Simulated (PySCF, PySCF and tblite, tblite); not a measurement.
# C5H9N: conformers and averaged spectra, part 4 of 4

PySCF and tblite. Atoms count from 0. Earlier steps stand in the parts before.

### 22 Couplings, conformer 4: B3LYP/pcSseg-1+pcJ-1

The job: settings as JSON, then the geometry in Å.

```
{"job": {"xc": "B3LYP", "basis": {"default": "pcSseg-1", "H": "pcJ-1"}, "nuclei": ["H", "F", "P", "Si", "B"], "kind": "j"}, "charge": 0, "multiplicity": 1}
C     -1.773924     0.090469    -0.036471
C     -0.661132    -0.846600     0.409440
C      0.552908    -0.142764     1.006413
C      1.283817     0.797684     0.040654
C      1.768033     0.118126    -1.156149
N      2.139691    -0.444916    -2.096853
H     -2.109307     0.738135     0.790078
H     -1.459063     0.743054    -0.865715
H     -2.648524    -0.474641    -0.390148
H     -1.052525    -1.549215     1.163090
H     -0.335603    -1.469276    -0.441670
H      1.269113    -0.894110     1.375226
H      0.247757     0.454682     1.881723
H      0.626963     1.622688    -0.279856
H      2.147385     1.264674     0.540282
```

The program printed:

```text
coarse grid: 12072 points
cycle   1  E = -250.5640767939  dE =  4.159e-01  |g| = 5.301e-01  |ddm| = 2.943e+00
cycle   2  E = -250.3877671027  dE =  1.763e-01  |g| = 1.038e+00  |ddm| = 1.299e+00
cycle   3  E = -250.6268665561  dE = -2.391e-01  |g| = 2.090e-01  |ddm| = 8.828e-01
cycle   4  E = -250.6367132639  dE = -9.847e-03  |g| = 4.493e-02  |ddm| = 1.645e-01
cycle   5  E = -250.6371616300  dE = -4.484e-04  |g| = 1.032e-02  |ddm| = 4.680e-02
cycle   6  E = -250.6371871456  dE = -2.552e-05  |g| = 2.129e-03  |ddm| = 1.091e-02
cycle   7  E = -250.6371881679  dE = -1.022e-06  |g| = 5.106e-04  |ddm| = 2.146e-03
final grid: 115384 points
cycle   8  E = -250.6860960805  dE = -3.719e-05  |g| = 5.709e-03  |ddm| = 2.344e-02
cycle   9  E = -250.6860915651  dE =  4.515e-06  |g| = 7.058e-03  |ddm| = 9.553e-03
cycle  10  E = -250.6861041679  dE = -1.260e-05  |g| = 9.429e-04  |ddm| = 5.548e-03
cycle  11  E = -250.6861043069  dE = -1.390e-07  |g| = 5.171e-04  |ddm| = 9.769e-04
cycle  12  E = -250.6861043609  dE = -5.401e-08  |g| = 9.395e-05  |ddm| = 3.439e-04
cycle  13  E = -250.6861043630  dE = -2.078e-09  |g| = 2.117e-05  |ddm| = 8.728e-05
cycle  14  E = -250.6861043631  dE = -1.005e-10  |g| = 4.559e-06  |ddm| = 1.846e-05
converged SCF energy = -250.6861043631

Indirect spin-spin couplings (Hz)
  i      j    bonds     total        FC       PSO       DSO        SD
  6 H    7 H    2    -13.213   -13.104     2.271    -2.381         -
  6 H    8 H    2    -14.717   -14.567     2.394    -2.544         -
  6 H    9 H    3      3.504     3.659     0.516    -0.670         -
  6 H   10 H    3     16.224    16.625     2.356    -2.757         -
  6 H   11 H    4     -0.526    -0.300     1.238    -1.463         -
  7 H    8 H    2    -15.371   -15.253     2.299    -2.417         -
  7 H    9 H    3     16.923    17.335     2.368    -2.779         -
  7 H   10 H    3      4.965     5.059     0.238    -0.332         -
  7 H   11 H    4     -0.872    -0.611     1.376    -1.638         -
  7 H   12 H    4     -0.421    -0.259     0.526    -0.688         -
  7 H   13 H    5      0.152    -0.259    -2.130     2.541         -
  7 H   14 H    5     -0.161    -0.048     0.805    -0.919         -
  8 H    9 H    3      4.896     5.015     0.296    -0.415         -
  8 H   10 H    3      3.026     3.149     0.368    -0.491         -
  8 H   11 H    4      1.108     1.316     1.434    -1.643         -
  8 H   12 H    4     -0.561    -0.333     1.223    -1.451         -
  8 H   13 H    5     -0.234    -0.116     0.761    -0.879         -
  8 H   14 H    5     -0.345    -0.139     1.240    -1.446         -
  9 H   10 H    2    -16.124   -16.102     1.897    -1.919         -
  9 H   11 H    3      4.517     4.562     0.036    -0.081         -
  9 H   12 H    3      3.328     3.418     0.305    -0.395         -
  9 H   13 H    4     -0.966    -0.719     1.352    -1.598         -
  9 H   14 H    4      0.604     0.799     1.433    -1.628         -
 10 H   11 H    3      3.286     3.348     0.184    -0.246         -
 10 H   12 H    3     14.682    15.076     2.322    -2.716         -
 10 H   13 H    4     -0.443    -0.283     0.497    -0.657         -
 10 H   14 H    4     -0.783    -0.547     1.321    -1.557         -
 11 H   12 H    2    -15.287   -15.249     1.952    -1.990         -
 11 H   13 H    3     15.773    16.140     2.340    -2.706         -
 11 H   14 H    3      4.402     4.462     0.191    -0.250         -
 12 H   13 H    3      4.857     4.901     0.169    -0.213         -
 12 H   14 H    3      3.914     3.963     0.167    -0.216         -
 13 H   14 H    2    -19.448   -19.411     1.983    -2.020         -
```

It took 16 s on 1 thread of AMD EPYC 7B13, shared host; peak memory 0.91 GiB.

Key values: HOMO -8.96 eV, LUMO 0.33 eV; dipole 3.98 D.

### 23 The ensemble: properties at PBE0/pcSseg-1 in chloroform

The job: settings as JSON, then the geometry in Å.

```
{"job": {"study": "conf", "smiles": "CCCCC#N", "search": {"seed": 2888, "n_embed": 90, "ff_keep": 18, "window": 3.0, "nmax": 8, "temps": [250, 273.15, 298.15, 323.15, 373.15], "t_ref": 298.15, "order": 0.0005, "geom": true}, "level": {"nmr": {"xc": "PBE0", "basis": "pcSseg-1", "solvent": "chloroform"}, "sp": {"xc": "PBE0", "basis": "def2-TZVP", "solvent": "chloroform"}, "j": {"xc": "B3LYP", "basis": {"default": "pcSseg-1", "H": "pcJ-1"}, "nuclei": ["H", "F", "P", "Si", "B"], "top": 4}}, "kind": "conf"}, "charge": 0, "multiplicity": 1}
C      2.118281     0.268213     0.067258
C      0.696477    -0.047556    -0.366707
C     -0.264279    -0.187399     0.805363
C     -1.704538    -0.496382     0.388073
C     -2.310509     0.570280    -0.401489
N     -2.769904     1.431309    -1.023450
H      2.522819    -0.518480     0.724550
H      2.792047     0.357342    -0.797878
H      2.164000     1.218440     0.622726
H      0.329093     0.743158    -1.043571
H      0.684045    -0.980693    -0.957194
H     -0.254068     0.735359     1.409528
H      0.074087    -0.997802     1.472662
H     -1.743003    -1.424088    -0.206765
H     -2.338963    -0.663713     1.273277
```

The program printed:

```text
conformer  sym    E(xTB)   E(DFT)   G(298.15 K)  weight  dipole/D
    1     C1      0.000    0.000    0.000   0.4151    4.968
    2     Cs      0.076    0.056    0.343   0.2327    5.197
    3     C1      0.517    0.570    0.593   0.1525    5.247
    4     C1      0.478    0.365    0.501   0.1781    4.966
    5     C1      0.920    1.539    1.752   0.0216    5.059

mean shielding (ppm) by class
class atoms           250 K   273.15 K   298.15 K   323.15 K   373.15 K
  0 C  0            169.899    169.949    169.996    170.036      170.1
  1 C  1            159.931    159.963    159.991    160.012    160.044
  2 C  2            154.554    154.585    154.615    154.641    154.686
  3 C  3            166.953    167.007    167.058    167.101     167.17
  4 C  4             55.091     55.084     55.075     55.066     55.048
  5 N  5              -21.4    -21.403    -21.407    -21.412    -21.422
  6 H  6,7,8         30.241     30.242     30.243     30.244     30.245
  7 H  9,10          29.899     29.896     29.893     29.891     29.887
  8 H  11,12         29.791     29.788     29.784     29.781     29.776
  9 H  13,14         28.938     28.939     28.939      28.94     28.941
```

Run time: 3.2 min. Hardware: 1 thread of AMD EPYC 7B13, shared host. This counts the runs that the step sums up.

The search (ETKDG and KDG, MMFF94s, GFN2-xTB) embedded 90 structures, kept 5 distinct ones after the force field and 5 after xTB; 5 were carried on (window 3.0 kcal/mol at the search's own energies). Energies: PBE0/def2-TZVP in chloroform with D3(BJ).

Conformer by conformer (298 K):

| no. | group | mirror pair | ΔE xTB | ΔE DFT | ΔG | weight (%) | μ (D) | C0–C1–C2–C3 (°) | C1–C2–C3–C4 (°) | A, B, C (GHz) |
| --- | --- | --- | --- | --- | --- | --- | --- | --- | --- | --- |
| 1 | C1 | yes | 0.00 | 0.00 | 0.00 | 41.5 | 4.97 | 180 | -63 | 7.74, 1.77, 1.55 |
| 2 | Cs | no | 0.08 | 0.06 | 0.34 | 23.3 | 5.20 | 180 | -180 | 15.36, 1.33, 1.26 |
| 3 | C1 | yes | 0.52 | 0.57 | 0.59 | 15.3 | 5.25 | 64 | 178 | 11.99, 1.48, 1.41 |
| 4 | C1 | yes | 0.48 | 0.36 | 0.50 | 17.8 | 4.97 | -62 | -59 | 6.03, 2.12, 1.89 |
| 5 | C1 | yes | 0.92 | 1.54 | 1.75 | 2.2 | 5.06 | -66 | 75 | 5.32, 2.54, 1.86 |

Energies in kcal/mol. ΔG holds xTB vibrations and rotation, symmetry numbers and mirror pairs.

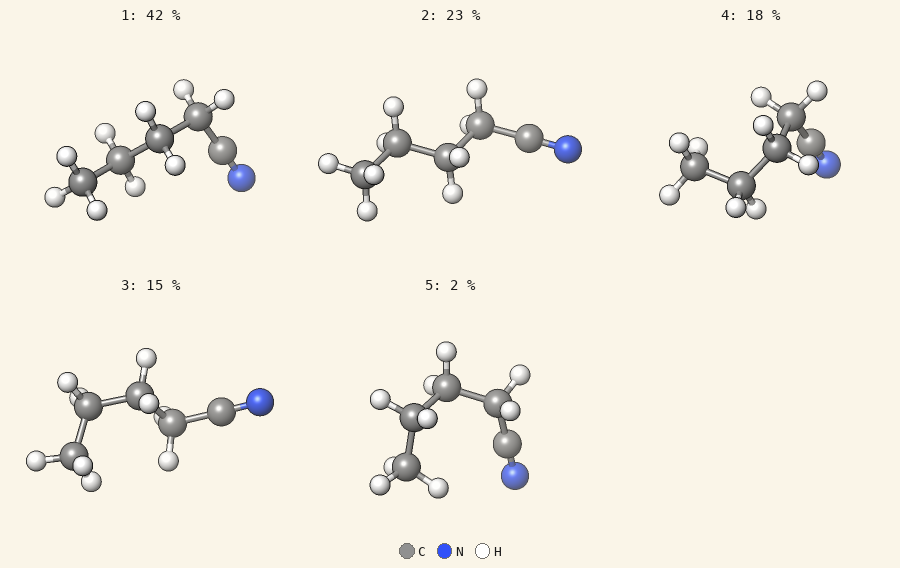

The conformers with their weights.

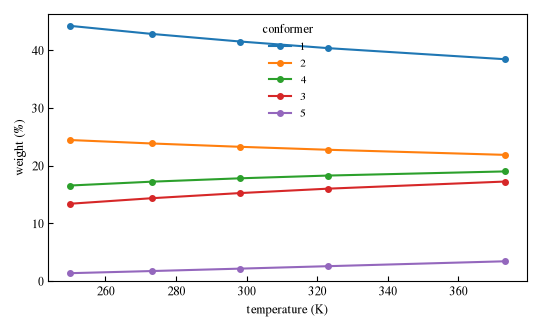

Weights against temperature.

Other ways of weighting, at the same temperature:

| scheme | 1 | 2 | 4 | 3 | 5 | mean μ (D) |
| --- | --- | --- | --- | --- | --- | --- |
| DFT free energy | 42 | 23 | 18 | 15 | 2 | 5.07 |
| DFT energy, symmetry counted | 41 | 19 | 22 | 16 | 3 | 5.06 |
| DFT energy alone | 34 | 31 | 19 | 13 | 3 | 5.08 |
| xTB energy, symmetry counted | 40 | 17 | 18 | 17 | 8 | 5.06 |
| xTB free energy | 41 | 22 | 14 | 16 | 6 | 5.07 |
| lowest conformer only | 100 | 0 | 0 | 0 | 0 | 4.97 |
| equal weights | 20 | 20 | 20 | 20 | 20 | 5.09 |
| conformers found from three starts alone | 64 | 36 | 0 | 0 | 0 | 5.05 |

Shifts against references run at the same level (¹³C TMS 185.2, ¹H TMS 31.25, ¹⁵N NH3 267.8 ppm of shielding), by class of atoms, at 298 K:

| atoms | environment | no. 1 | no. 2 | no. 4 | average | measured |
| --- | --- | --- | --- | --- | --- | --- |
| C4 | nitrile carbon | 130.1 | 130.1 | 129.4 | 130.1 | – |
| C2 | sp3 CH2 | 30.8 | 31.9 | 28.8 | 30.5 | – |
| C1 | sp3 CH2 | 25.6 | 26.9 | 22.1 | 25.2 | – |
| C3 | sp3 CH2 α to a nitrile | 19.3 | 19.0 | 15.6 | 18.1 | – |
| C0 | methyl carbon | 16.1 | 16.3 | 12.9 | 15.2 | – |
| H13, H14 | hydrogen on an sp3 CH2 α to a nitrile | 2.37 | 2.19 | 2.43 | 2.31 | 2.34 |
| H11, H12 | hydrogen on an sp3 CH2 | 1.38 | 1.44 | 1.54 | 1.46 | 1.63 |
| H9, H10 | hydrogen on an sp3 CH2 | 1.37 | 1.17 | 1.53 | 1.35 | 1.50 |
| H6, H7, H8 | hydrogen on a methyl carbon | 1.04 | 1.04 | 0.93 | 1.00 | 0.96 |
| N5 | nitrile nitrogen | 290.0 | 287.3 | 290.7 | 289.2 | – |

Measured: solution, not stated per compound (mostly CDCl3 or CCl4); Pretsch, Buehlmann, Badertscher, Structure Determination of Organic Compounds, 4th ed. (2009).

Couplings (Hz, B3LYP/pcSseg-1+pcJ-1; one pair named for each class, the eight largest averages at most for each number of bonds), from conformers that hold 98 % of the weight:

| pair | bonds | no. 1 | no. 2 | no. 4 | average |
| --- | --- | --- | --- | --- | --- |
| H13–H14 | 2 | -19.2 | -19.0 | -19.4 | -19.1 |
| H9–H10 | 2 | -14.9 | -14.7 | -16.1 | -15.2 |
| H11–H12 | 2 | -15.0 | -14.9 | -15.3 | -15.1 |
| H6–H7 | 2 | -14.3 | -14.3 | -14.4 | -14.4 |
| H9–H12 | 3 | 14.7 | 14.6 | 3.3 | 10.8 |
| H11–H14 | 3 | 3.6 | 15.4 | 4.6 | 8.5 |
| H6–H9 | 3 | 8.1 | 8.1 | 8.3 | 8.2 |
| H11–H13 | 3 | 10.1 | 4.5 | 9.8 | 7.8 |
| H9–H11 | 3 | 4.4 | 4.3 | 9.6 | 6.1 |

Effective distances for nuclear Overhauser effects, ⟨r⁻⁶⟩^(−1/6) as a mean over all pairs of two classes, so longer than the nearest pair where a class holds remote atoms (Å): H11···H13 2.62; H6···H9 2.63; H9···H11 2.64; H9···H13 2.99; H6···H11 3.03; H6···H13 3.50.

### 24 Summary of results

This closing draws on all 4 parts.

| quantity | value |
| --- | --- |
| conformers | 5; the first in weight is no. 1 (C1), 42 % at 298 K |
| root-mean-square dipole | 5.07 D |
| averaged ¹³C shifts (PBE0/pcSseg-1 in chloroform) | 130.1, 30.5, 25.2, 18.1, 15.2 ppm |
| averaged ¹H shifts (PBE0/pcSseg-1 in chloroform) | 2.31, 1.46, 1.35, 1.00 ppm |

What this shows: At 298 K conformer 1 holds 42 % of the ensemble (44 % at 250 K, 38 % at 373 K). Among conformers over 5 %, C1 differs by 4.8 ppm, while the average moves by 0.1 ppm from 250 to 373 K. Against 4 measured ¹H shifts the average misses by 0.10 ppm, the leading conformer alone by 0.12 ppm. Vibration is missing from the shifts, so part of that gap is not the functional's. Among vicinal couplings, H11–H14 differs most between the conformers listed (3.6 for no. 1, 15.4 for no. 2, 4.6 for no. 4; average 8.5 Hz).
